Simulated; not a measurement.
ScAl$_{3}$: single-point calculation

- system: ScAl$_{3}$ (4 atoms in the cell)
- method: DFT, PBE, plane waves, PAW, Ueff = 1 eV on Sc d, no spin polarisation

The structure derives from a Materials Project entry. Figures and captions count atoms from 1; the log counts them from 0 in places.

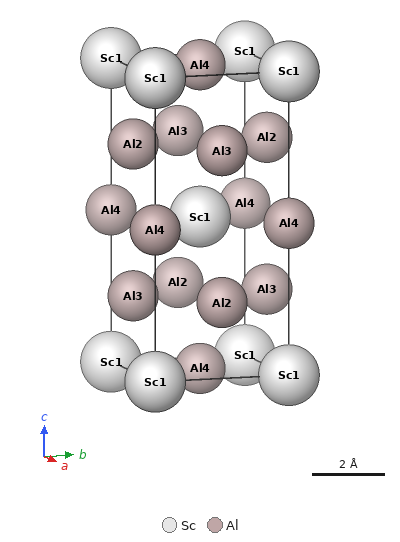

Fig. 1: The structure as given in the input (spheres-only view of the cell 2 times as large as that of the calculation, set on its symmetry axes, seen slightly off an axis; atoms are numbered from 1 in the order of the input).

### Summary

```json
{"quantity": "outcome", "value": "converged"}
{"quantity": "space group (tolerance 0.01 Å)", "value": "I4/mmm (139)"}
{"quantity": "electrons treated", "value": "20"}
{"quantity": "free energy", "value": "−3748.8628 eV"}
{"quantity": "Fermi energy", "value": "9.363 eV"}
{"quantity": "gap on the k-point mesh", "value": "none (metallic)"}
{"quantity": "pressure", "value": "8.84 GPa"}
{"quantity": "largest force (length of the vector)", "value": "under 0.001 eV/Å"}
{"quantity": "hardware", "value": "1 thread of Intel Xeon @ 2.50GHz (Skylake/Cascade Lake), 32 GiB of memory available, shared host"}
{"quantity": "wall time", "value": "6.7 s"}
{"quantity": "peak memory", "value": "0.43 GiB"}
```

### Remarks

Settings chosen away from the usual ones: kpoints.mp_grid.grid set to [7, 7, 7] (from [14, 14, 14]); hamiltonian.hubbard set to {"sites": [{"species": "Sc", "l": "d", "u_eff": 1.0}], "double_counting": "fll"}. These settings are looser than, or depart from, a standard set-up, so the numbers are not reference values for this system. Results for this metal are sensitive to the k-point mesh.

### Input
```yaml
crystal:
  lattice:
    - [-1.9608841349, 1.9608841349, 4.2768031125]
    - [1.9608841349, -1.9608841349, 4.2768031125]
    - [1.9608841349, 1.9608841349, -4.2768031125]
  atoms:
    - { symbol: Sc, position: [0.0, 0.0, 0.0] }
    - { symbol: Al, position: [0.75, 0.25, 0.5] }
    - { symbol: Al, position: [0.25, 0.75, 0.5] }
    - { symbol: Al, position: [0.5, 0.5, 0.0] }
basis:
  ecutwfc: 420
kpoints:
  mp_grid: { grid: [7, 7, 7] }
hamiltonian:
  xc: pbe
  hubbard: { sites: [{ species: Sc, l: d, u_eff: 1.0 }], double_counting: fll }
scf:
  occupations: { method: fermi_dirac, width: 0.15 }
output:
  forces: true
  eigenvalues: true
  stress: true
```

Command:
```bash
dft run input.yaml --threads 1 --pin off --max-ram 3072MiB --backend cpu --events-out ev --progress --plain --runs-dir out
```

### Log
```
Sc: projections on atomic orbitals take those of the free atom [Ne] 3s2 3p6 3d1 4s2, of charge +0.00 (hamiltonian.pseudopotentials.projection_atoms); the dataset's partial waves leave at most 3.7e-7 of an orbital's norm unspanned inside its sphere
Al: projections on atomic orbitals take those of the free atom [Ne] 3s2 3p1, of charge +0.00 (hamiltonian.pseudopotentials.projection_atoms); the dataset's partial waves leave at most 3.3e-8 of an orbital's norm unspanned inside its sphere
band count auto-derived: 15 (N_el = 20.0; filled up to band 10; 14 by the electrons, moments and atoms)
Engine: dft, x86_64-unknown-linux-gnu
Pseudopotentials: kind: paw
Pseudopotential: Sc, paw, valence charge 11, recommended cutoff 420 eV (normal), Sc.paw
Pseudopotential: Al, paw, valence charge 3, recommended cutoff 420 eV (normal), Al.paw
Functional definition: PBE
  parameter kappa = 0.804
  parameter beta = 0.06672455060314922
  exchange = pbe_x(kappa = kappa, mu = beta*pi^2/3)
  correlation = pbe_c(beta = beta)
Crystal: 4 atoms, lattice volume = 65.778 Å³
Basis set: ecut = 420 eV, 1323 PW (Γ), exchange–correlation on 72×72×72 points (8 copies of the dense FFT grid, shifted against one another)
Bands: 15, of which v1, the nominal top of the filled ones, is band 10 counted from 1 (9 counted from 0)
Symmetry: 16 space group operations
Space group: I4/mmm (ITA 139), of the structure as read, at distance tolerance 4.0e-5 Å
k-points: 40 of 343
Non-local potential: Sc, projectors of the file, l = 0: 3, l = 1: 2, l = 2: 3, l = 3: 1
Non-local potential: Al, projectors of the file, l = 0: 2, l = 1: 2, l = 2: 1
PAW form: soft (Blöchl's): semilocal exchange-correlation on the pseudo side does not see the compensation charge
PAW one-centre angular grid: Sc, 590 points (default); XC on 64 Gauss nodes
PAW one-centre angular grid: Al, 110 points (default); XC on 64 Gauss nodes
Initial density: superposition of atomic densities (chi_scale 0.1, normalization cell, long waves kept (reshape's long-wave potential 0.00 eV rms))
Initial wavefunctions: pseudopotential atomic-orbital guess
Functional: x = pbe(κ = 0.804, μ = 0.2195149727645171), c = pbe(β = 0.06672455060314922)
iter 1 solved again at ethr=2.37e-3 eV; its pass at ethr=3.10e-3 eV (dr2=4.73e-1 eV) is discarded
SCF iter   1: F=—  HF=-3748.979593 eV  |F-HF|=—  |Δ(HF+E_count)|=         —  Δρ=2.32e-2  dr2=4.72e-1  ethr=2.37e-3  ⟨swp⟩=1.0  Hψ=4302  notcnv=0
preconditioner: auto → Kerker (q_TF=auto, 2.237 Å⁻¹)  [metal: Δε(μ)=0.089 eV  Ē_g=5.939 eV  σ=0.150 eV  W_gap=0.15  n_scr=10 (ndim 8)  ℏωp=15.9 eV  f_vac=0.000  D(μ)=1.97/eV (n_scr^D=14)]
SCF iter   2: F=—  HF=-3748.945020 eV  |F-HF|=—  |Δ(HF+E_count)|=   3.46e-2  Δρ=1.57e-2  dr2=2.29e-1  ethr=2.36e-3  ⟨swp⟩=1.0  Hψ=600  notcnv=0
SCF iter   3: F=—  HF=-3748.863288 eV  |F-HF|=—  |Δ(HF+E_count)|=   8.17e-2  Δρ=2.88e-3  dr2=6.03e-3  ethr=1.15e-3  ⟨swp⟩=2.5  Hψ=988  notcnv=0
SCF iter   4: F=—  HF=-3748.862912 eV  |F-HF|=—  |Δ(HF+E_count)|=   3.77e-4  Δρ=8.19e-4  dr2=4.28e-4  ethr=3.01e-5  ⟨swp⟩=2.0  Hψ=1159  notcnv=0
SCF iter   5: F=—  HF=-3748.862775 eV  |F-HF|=—  |Δ(HF+E_count)|=   1.37e-4  Δρ=2.50e-4  dr2=4.48e-5  ethr=2.14e-6  ⟨swp⟩=1.7  Hψ=763  notcnv=0
SCF iter   6: F=—  HF=-3748.862755 eV  |F-HF|=—  |Δ(HF+E_count)|=   2.02e-5  Δρ=4.61e-5  dr2=1.44e-6  ethr=2.24e-7  ⟨swp⟩=2.2  Hψ=848  notcnv=0
SCF iter   7: F=-3748.862754 eV  HF=-3748.862754 eV  |F-HF|=1.16e-8  |Δ(HF+E_count)|=   5.51e-7  Δρ=5.38e-6  dr2=2.31e-8  ethr=5.00e-10  ⟨swp⟩=3.0  Hψ=2189  notcnv=0
the search or the solves at the SCF's close seem to have found levels that the self-consistency loop had missed (the run counts 1). By its estimate they hold under 1e-12 electrons; where the run keeps them, the occupations were computed again with them
SCF 1 converged in 7 iterations: F = -3748.862754 eV  dr2 = 2.31e-8
  greatest PAW one-centre occupation: 0.998 electrons in one spin orbital (limit 2), on the Sc atom at site 0 (counted from 0), in its partial waves of l = 0
```

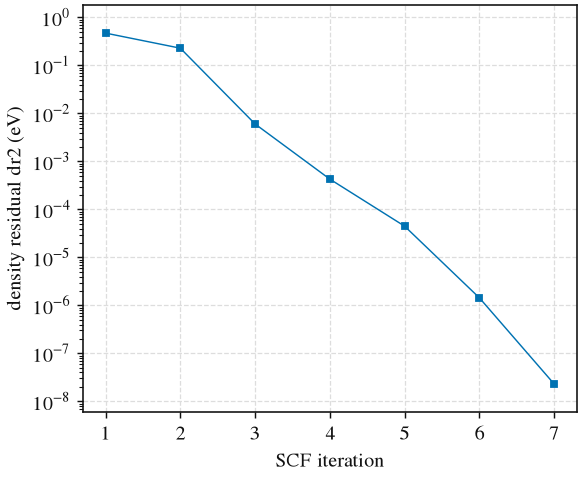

Fig. 2: Convergence of the self-consistent field: density residual dr2 against the SCF iteration. The residual falls at every step.

```
SCF converged after 7 iterations
Free energy (F): -3748.862754 eV
Harris-Foulkes:  -3748.862754 eV  (|F-HF|=1.16e-8)
Internal energy: -3748.716706 eV  (E = F + TS)
E sigma→0 (E₀):  -3748.789730 eV
Entropy (-TS):   -0.146048 eV (-36.512 meV/atom)
Fermi energy:    9.363417 eV
--- Per-component energies (eV) ---
  E_band       = -118.142525
  E_kinetic    = 335.730674
  E_local      = -985.921029  (includes V_loc(G=0)·N_el)
  E_nonlocal   = 115.302711
  E_hartree    = 382.052783
  E_xc         = -226.267920
  E_vxc        = -219.662408  (∫ρ·V_xc dr)
  E_hubbard    = 0.845900  (on-site DFT+U / exact-exchange correction)
  E_vhub       = 0.607883  (the Hubbard potential's part of the band-sum identity)
  E_paw        = -2358.641904  (= ΣΔE_a)
  E_vpaw       = -128.309233  (= ΣTr[D̂ρ^β])
  E_aug_tail   = 0.000004  (compensation charges beyond the density's cutoff)
  E_ewald      = -1011.817926
  E_smearing   = -0.146048  (= −TS)
  E_closure    = -0.000000  (closes the sum)
  Σ components = -3748.862754   (vs F -3748.862754, Δ=0.00e0)
--- Forces (eV/Å), atoms counted from 1 ---
  atom   1  Sc     0.00000000     0.00000000     0.00000000
  atom   2  Al     0.00000000     0.00000000     0.00000000
  atom   3  Al     0.00000000     0.00000000     0.00000000
  atom   4  Al    -0.00000000     0.00000000    -0.00000000
  max |Σ_I F_I| component: 4.34e-18 eV/Å
--- Stress (GPa, compression-positive) ---
        8.987312       0.000000      -0.000000
        0.000000       8.987312      -0.000000
       -0.000000      -0.000000       8.536788
  P = ⅓ Tr σ = 8.8371 GPa (88.371 kbar)
--- Band table (eV; the first three rows and the last of 40) ---
  k-point 0: bands = ["-39.5129", "-18.2286", "-18.2046", "-18.2046", "-0.5219", "6.8645", "6.9959", "8.2488", "8.2488", "8.3815", "10.9952", "10.9952", "11.1928", "11.1937", "11.6260"]
  k-point 1: bands = ["-39.5121", "-18.2274", "-18.2137", "-18.2121", "-0.1121", "6.6643", "7.1172", "7.1716", "7.8490", "8.2900", "9.0895", "11.8035", "11.8920", "12.0098", "12.7629"]
  k-point 2: bands = ["-39.5102", "-18.2323", "-18.2291", "-18.2247", "1.0669", "5.7838", "6.0923", "6.7690", "7.1755", "8.1576", "8.4789", "11.1784", "12.2950", "12.6310", "13.1218"]
  k-point 39: bands = ["-39.5123", "-18.2355", "-18.2144", "-18.2047", "1.3027", "2.2293", "6.2430", "8.3224", "8.5623", "10.5303", "10.5797", "10.9838", "11.3754", "13.3173", "14.3349"]
Occupation matrices written to [file]
```
